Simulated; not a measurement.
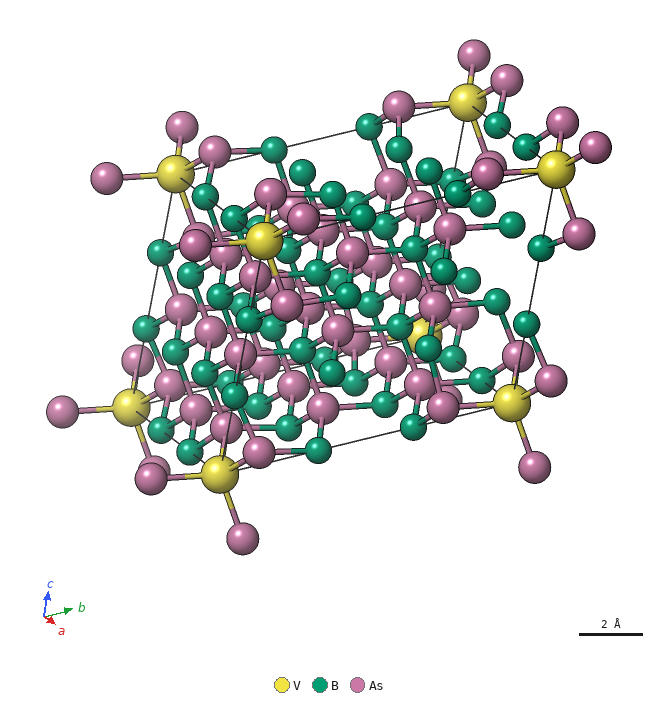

The input geometry (ball-and-stick view of the cell of the calculation, seen slightly off an axis; bonded neighbours outside the cell are drawn too).

## VB$_{26}$As$_{27}$: field-gradient calculation (part 1 of 4)

System: VB$_{26}$As$_{27}$ (defect cell, 54 atoms in the cell).
Method: DFT, PBE, plane waves, PAW, spin-polarised.

The program's output:
```
Engine: dft, x86_64-unknown-linux-gnu
Pseudopotentials: kind: paw
Pseudopotential: V, paw, valence charge 13, recommended cutoff 420 eV (normal), V.paw
Pseudopotential: B, paw, valence charge 3, recommended cutoff 420 eV (normal), B.paw
Pseudopotential: As, paw, valence charge 15, recommended cutoff 420 eV (normal), As.paw
Functional definition: PBE
  parameter kappa = 0.804
  parameter beta = 0.06672455060314922
  exchange = pbe_x(kappa = kappa, mu = beta*pi^2/3)
  correlation = pbe_c(beta = beta)
Crystal: 54 atoms, lattice volume = 735.816 Å³
Basis set: ecut = 700 eV, 30923 PW (Γ), exchange–correlation on 180×180×180 points (8 copies of the dense FFT grid, shifted against one another)
Bands: 303, of which v1, the nominal top of the filled ones, is band 248 counted from 1 (247 counted from 0)
Symmetry: 6 space group operations
Space group: R3m (ITA 160), of the structure as read, at distance tolerance 9.0e-5 Å
Magnetic group: BNS 160.65 (UNI 1295), of the structure as read, at distance tolerance 9.0e-5 Å
k-points: 4 of 8
Non-local potential: V, projectors of the file, l = 0: 3, l = 1: 2, l = 2: 3, l = 3: 1
Non-local potential: B, projectors of the file, l = 0: 2, l = 1: 2, l = 2: 1
Non-local potential: As, projectors of the file, l = 0: 2, l = 1: 2, l = 2: 3, l = 3: 1
PAW form: soft (Blöchl's): semilocal exchange-correlation on the pseudo side does not see the compensation charge
PAW one-centre angular grid: V, 590 points (default); XC on 64 Gauss nodes
PAW one-centre angular grid: B, 110 points (default); XC on 64 Gauss nodes
PAW one-centre angular grid: As, 590 points (default); XC on 64 Gauss nodes
Initial density: superposition of atomic densities (chi_scale 0.1, normalization cell, long waves kept (reshape's long-wave potential 0.10 eV rms))
Starting moments: Σ|m| = 2 μB on 1 of 54 sites
Initial wavefunctions: pseudopotential atomic-orbital guess
Functional: x = pbe(κ = 0.804, μ = 0.2195149727645171), c = pbe(β = 0.06672455060314922)
SCF iter   1: F=—  HF=-138094.451089 eV  |F-HF|=—  |Δ(HF+E_count)|=         —  Δρ=4.02e-2 (↑4.02e-2 ↓3.88e-2)  dr2=6.08e1  dr2_m=1.90e-1  M=2.000 μB ∫|m|=2.451 μB  β_m=0.30  ethr=3.10e-3  ⟨swp⟩=5.9  Hψ=8019  notcnv=0  defer=108
Mixer restart at iter 1: flushing history
preconditioner: auto → Resta (q_TF=auto, 2.555 Å⁻¹)  ε∞=4.8  [insulator: Δε(μ)=0.549 eV  Ē_g=10.344 eV  σ=0.025 eV  W_gap=1.00  n_scr=180 (ndim 8)  ℏωp=20.2 eV  f_vac=0.000  D(μ)=0.00/eV (n_scr^D=0)  ε∞_Penn≈4.8]
spin=Collinear: Resta preconditioning applied to the charge; magnetization (m = ρ↑ − ρ↓) channel mixes plain (no charge-response kernel on spin).
SCF iter   2: F=—  HF=-138085.708655 eV  |F-HF|=—  |Δ(HF+E_count)|=    8.74e0  Δρ=2.58e-2 (↑2.58e-2 ↓2.56e-2)  dr2=2.50e1  dr2_m=8.23e-2  M=2.000 μB ∫|m|=2.355 μB  β_m=0.54  ethr=3.10e-3  ⟨swp⟩=3.0  Hψ=4865  notcnv=0  defer=385
SCF iter   3: F=—  HF=-138079.633444 eV  |F-HF|=—  |Δ(HF+E_count)|=    6.08e0  Δρ=6.35e-3 (↑6.18e-3 ↓6.35e-3)  dr2=1.42e0  dr2_m=4.61e-3  M=2.000 μB ∫|m|=2.346 μB  β_m=0.64  ethr=3.10e-3  ⟨swp⟩=3.0  Hψ=3442  notcnv=0  defer=385
SCF iter   4: F=—  HF=-138079.429592 eV  |F-HF|=—  |Δ(HF+E_count)|=   2.04e-1  Δρ=3.95e-3 (↑3.95e-3 ↓2.13e-3)  dr2=2.73e-1  dr2_m=1.16e-2  M=2.000 μB ∫|m|=2.315 μB  β_m=0.64  ethr=2.87e-4  ⟨swp⟩=3.4  Hψ=4854  notcnv=0  defer=380
SCF iter   5: F=—  HF=-138079.482410 eV  |F-HF|=—  |Δ(HF+E_count)|=   5.28e-2  Δρ=7.89e-4 (↑7.89e-4 ↓7.77e-4)  dr2=2.06e-2  dr2_m=4.80e-5  M=2.000 μB ∫|m|=2.333 μB  β_m=0.73  ethr=5.51e-5  ⟨swp⟩=2.9  Hψ=4702  notcnv=0  defer=380
SCF iter   6: F=—  HF=-138079.497110 eV  |F-HF|=—  |Δ(HF+E_count)|=   1.47e-2  Δρ=3.36e-4 (↑3.36e-4 ↓2.94e-4)  dr2=2.90e-3  dr2_m=1.68e-5  M=2.000 μB ∫|m|=2.329 μB  β_m=0.72  ethr=4.16e-6  ⟨swp⟩=2.0  Hψ=4506  notcnv=0  defer=380
SCF iter   7: F=—  HF=-138079.499273 eV  |F-HF|=—  |Δ(HF+E_count)|=   2.16e-3  Δρ=2.33e-4 (↑2.33e-4 ↓1.15e-4)  dr2=8.34e-4  dr2_m=3.73e-5  M=2.000 μB ∫|m|=2.331 μB  β_m=0.86  ethr=5.84e-7  ⟨swp⟩=2.0  Hψ=4450  notcnv=0  defer=380
SCF iter   8: F=—  HF=-138079.499721 eV  |F-HF|=—  |Δ(HF+E_count)|=   4.49e-4  Δρ=5.85e-5 (↑5.85e-5 ↓2.92e-5)  dr2=5.84e-5  dr2_m=2.24e-6  M=2.000 μB ∫|m|=2.330 μB  β_m=0.90  ethr=1.68e-7  ⟨swp⟩=2.0  Hψ=4426  notcnv=0  defer=380
SCF iter   9: F=—  HF=-138079.499749 eV  |F-HF|=—  |Δ(HF+E_count)|=         —  Δρ=1.69e-5 (↑1.69e-5 ↓1.21e-5)  dr2=1.11e-5  dr2_m=5.34e-8  M=2.000 μB ∫|m|=2.330 μB  β_m=0.90  ethr=1.18e-8  ⟨swp⟩=2.0  Hψ=4408  notcnv=0  defer=380
Mixer restart at iter 9: flushing history
iteration 9: the input's own smearing fills from here on; a Gaussian of 0.025 eV has filled iterations ahead of it
SCF iter  10: F=—  HF=-138079.499759 eV  |F-HF|=—  |Δ(HF+E_count)|=   9.37e-6  S|Δr|=    0.00e0  Δρ=5.89e-5 (↑5.89e-5 ↓3.03e-5)  dr2=9.30e-5  dr2_m=1.47e-6  M=2.000 μB ∫|m|=2.330 μB  β_m=0.57  ethr=2.24e-9  ⟨swp⟩=3.0  Hψ=4125  notcnv=0  defer=380  recentre
SCF iter  11: F=—  HF=-138079.499749 eV  |F-HF|=—  |Δ(HF+E_count)|=   9.47e-6  S|Δr|=    0.00e0  Δρ=5.03e-6 (↑5.03e-6 ↓4.26e-6)  dr2=1.01e-6  dr2_m=2.18e-9  M=2.000 μB ∫|m|=2.330 μB  β_m=0.60  ethr=2.24e-9  ⟨swp⟩=3.0  Hψ=4062  notcnv=0  defer=380
SCF iter  12: F=-138079.499750 eV  HF=-138079.499750 eV  |F-HF|=8.58e-8  |Δ(HF+E_count)|=   2.74e-7  S|Δr|=    0.00e0  Δρ=1.33e-6 (↑1.33e-6 ↓1.20e-6)  dr2=5.02e-8  dr2_m=1.13e-9  M=2.000 μB ∫|m|=2.330 μB  ethr=2.02e-11  ⟨swp⟩=9.6  Hψ=12743  notcnv=0
SCF 1 converged in 12 iterations: F = -138079.499750 eV  dr2 = 5.02e-8
  greatest PAW one-centre occupation: 1.000 electrons in one spin orbital (limit 2), on the V atom at site 0 (counted from 0), in its partial waves of l = 0
```

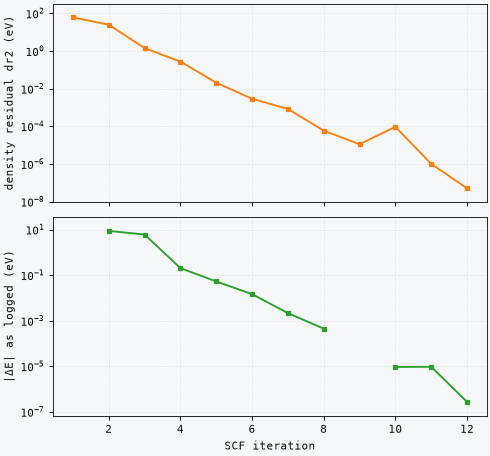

Convergence of the self-consistent field: density residual dr2 and size of the energy change against the SCF iteration. The residual comes down, with one marked jump up, by a factor of about 8, at step 10.

```
this state was not tested for a lower state beside it, because cold or Methfessel-Paxton smearing, or corrected tetrahedra, fill the levels in a way that the test cannot read (fill_not_monotonic; see scf.lower_state_search)
SCF converged after 12 iterations
Magnetization: 2.0000 μB (249.0000 up, 247.0000 down)
Absolute magnetization: 2.3273 μB (∫|ρ↑−ρ↓|, with the PAW one-centre terms)
Spin contamination: 0.0340 ħ² per cell (⟨S²⟩ above its minimum at these occupations)
Per-site moments (μB) at R_I (Å): [(1.4432247356995032, 0.9469018412628651), (0.009843178107679837, 0.8393901054441191), (0.0098365176353175, 0.83938554323504), (0.009843178107679842, 0.8393901054441191), (2.7333990107132475e-5, 0.8526558471141734), (0.009861065246867442, 0.8393959166213962), (0.009836517635317388, 0.83938554323504), (0.009861065246867444, 0.8393959166213962), (-0.0012511394156592907, 0.8532595597506154), (0.009843178107679866, 0.8393901054441191), (2.7333990107156236e-5, 0.8526558471141734), (0.00986106524686744, 0.8393959166213962), (2.7333990107237145e-5, 0.8526558471141734), (2.7495981415934333e-5, 0.8526515617393758), (-6.9941743153055e-5, 0.8522298060216174), (0.009861065246867473, 0.8393959166213962), (-6.994174315313549e-5, 0.8522298060216174), (-7.000484674508338e-5, 0.8522313405165857), (0.009836517635317326, 0.83938554323504), (0.009861065246867508, 0.8393959166213962), (-0.0012511394156592263, 0.8532595597506154), (0.009861065246867489, 0.8393959166213962), (-6.994174315310078e-5, 0.8522298060216174), (-7.000484674498626e-5, 0.8522313405165857), (-0.0012511394156593083, 0.8532595597506154), (-7.000484674508292e-5, 0.8522313405165857), (-0.0012545738303681709, 0.853253222457754), (-0.014186197754051553, 0.8402322094555374), (-0.00044528534723681993, 0.83938554323504), (-0.014172727183232979, 0.8402296419652533), (-0.0004452853472368941, 0.83938554323504), (-0.0004386960583217849, 0.8393959166213962), (-0.00037468791796670386, 0.8522298060216174), (-0.014172727183233076, 0.8402296419652533), (-0.0003746879179666745, 0.8522298060216174), (-0.00037475482670563357, 0.8522313405165857), (-0.0004452853472368397, 0.83938554323504), (-0.0004386960583216182, 0.8393959166213962), (-0.00037468791796652003, 0.8522298060216174), (-0.00043869605832172237, 0.8393959166213962), (-0.00034603435486633245, 0.8526515617393758), (-0.00034587716261939497, 0.8526558471141734), (-0.00037468791796657614, 0.8522298060216174), (-0.0003458771626194716, 0.8526558471141734), (-0.0003740503881849729, 0.8522327653224989), (-0.014172727183233046, 0.8402296419652533), (-0.00037468791796667057, 0.8522298060216174), (-0.000374754826705556, 0.8522313405165857), (-0.00037468791796673763, 0.8522298060216174), (-0.0003458771626195313, 0.8526558471141734), (-0.0003740503881851516, 0.8522327653224989), (-0.00037475482670556716, 0.8522313405165857), (-0.0003740503881850166, 0.8522327653224989), (8.519913725034857e-5, 0.854569587243637)]
Free energy (F): -138079.499750 eV
Harris-Foulkes:  -138079.499750 eV  (|F-HF|=8.58e-8)
Internal energy: -138079.499750 eV  (E = F + TS)
E sigma→0 (E₀):  -138079.499750 eV
Fermi energy:    11.930635 eV
Step filling:    the computed levels leave a gap of 0.7421 eV = 29.7 smearing widths at the electron count; against every level under it full and every level over it empty, smearing changes F+E_penalty+E_count by +5.80e-96 meV and its σ→0 estimate by -6.34e-94 meV
--- Per-component energies (eV) ---
  E_band       = -5778.096477
  E_kinetic    = 4416.576918
  E_local      = -46836.632723  (includes V_loc(G=0)·N_el)
  E_nonlocal   = -17810.357352
  E_hartree    = 25919.982215
  E_xc         = -3113.727082
  E_vxc        = -3312.876573  (∫ρ·V_xc dr)
  E_paw        = -52751.699571  (= ΣΔE_a)
  E_vpaw       = 5925.239122  (= ΣTr[D̂ρ^β])
  E_aug_tail   = -0.000065  (compensation charges beyond the density's cutoff)
  E_ewald      = -47903.642089
  E_smearing   = 0.000000  (= −TS)
  E_closure    = -0.000000  (closes the sum)
  Σ components = -138079.499750   (vs F -138079.499750, Δ=0.00e0)
--- Forces (eV/Å), atoms counted from 1 ---
  atom   1  V     -0.00040055    -0.00040055    -0.00040055
  atom   2  B     -0.00063734    -0.00063734     0.00114871
  atom   3  B      0.00018665     0.00018665     0.00107118
  atom   4  B     -0.00063734     0.00114871    -0.00063734
  atom   5  B      0.00101996    -0.00103028    -0.00103028
  atom   6  B     -0.00107658     0.00060104    -0.00045556
  atom   7  B      0.00018665     0.00107118     0.00018665
  atom   8  B     -0.00107658    -0.00045556     0.00060104
  atom   9  B     -0.00016470     0.00044564     0.00044564
  atom  10  B      0.00114871    -0.00063734    -0.00063734
  atom  11  B     -0.00103028     0.00101996    -0.00103028
  atom  12  B      0.00060104    -0.00107658    -0.00045556
  atom  13  B     -0.00103028    -0.00103028     0.00101996
  atom  14  B      0.00123066     0.00123066     0.00123066
  atom  15  B     -0.00032604    -0.00032604    -0.00008534
  atom  16  B      0.00060104    -0.00045556    -0.00107658
  atom  17  B     -0.00032604    -0.00008534    -0.00032604
  atom  18  B      0.00013082     0.00014463     0.00014463
  atom  19  B      0.00107118     0.00018665     0.00018665
  atom  20  B     -0.00045556    -0.00107658     0.00060104
  atom  21  B      0.00044564    -0.00016470     0.00044564
  atom  22  B     -0.00045556     0.00060104    -0.00107658
  atom  23  B     -0.00008534    -0.00032604    -0.00032604
  atom  24  B      0.00014463     0.00013082     0.00014463
  atom  25  B      0.00044564     0.00044564    -0.00016470
  atom  26  B      0.00014463     0.00014463     0.00013082
  atom  27  B     -0.00010366    -0.00010366    -0.00010366
  atom  28  As    -0.00038671    -0.00038671    -0.00038671
  atom  29  As    -0.00019304    -0.00019304     0.00088417
  atom  30  As    -0.00085345    -0.00085345     0.00108437
  atom  31  As    -0.00019304     0.00088417    -0.00019304
  atom  32  As    -0.00073675    -0.00010967    -0.00010967
  atom  33  As     0.00106067    -0.00073171    -0.00106126
  atom  34  As    -0.00085345     0.00108437    -0.00085345
  atom  35  As     0.00106067    -0.00106126    -0.00073171
  atom  36  As     0.00123258    -0.00066087    -0.00066087
  atom  37  As     0.00088417    -0.00019304    -0.00019304
  atom  38  As    -0.00010967    -0.00073675    -0.00010967
  atom  39  As    -0.00073171     0.00106067    -0.00106126
  atom  40  As    -0.00010967    -0.00010967    -0.00073675
  atom  41  As     0.00050128     0.00050128     0.00050128
  atom  42  As    -0.00000342    -0.00000342     0.00002658
  atom  43  As    -0.00073171    -0.00106126     0.00106067
  atom  44  As    -0.00000342     0.00002658    -0.00000342
  atom  45  As     0.00138341     0.00074424     0.00074424
  atom  46  As     0.00108437    -0.00085345    -0.00085345
  atom  47  As    -0.00106126     0.00106067    -0.00073171
  atom  48  As    -0.00066087     0.00123258    -0.00066087
  atom  49  As    -0.00106126    -0.00073171     0.00106067
  atom  50  As     0.00002658    -0.00000342    -0.00000342
  atom  51  As     0.00074424     0.00138341     0.00074424
  atom  52  As    -0.00066087    -0.00066087     0.00123258
  atom  53  As     0.00074424     0.00074424     0.00138341
  atom  54  As     0.00007630     0.00007630     0.00007630
  max |Σ_I F_I| component: 3.79e-7 eV/Å
--- Stress (GPa, compression-positive) ---
        6.181428       0.000637       0.000637
        0.000637       6.181428       0.000637
        0.000637       0.000637       6.181428
  P = ⅓ Tr σ = 6.1814 GPa (61.814 kbar)
```

Run time: the run behind this (54 atoms in its input) needed 1.7 min (wall time) on 4 threads of AMD EPYC 9R14 (Zen 4), with a peak memory of 7.6 GiB. The command was `dft run input.yaml --threads 4 --pin off --max-ram 10240MiB --backend cpu --events-out ev --progress --plain --runs-dir out`. The host was shared, so the time is rough. The program was a development build.
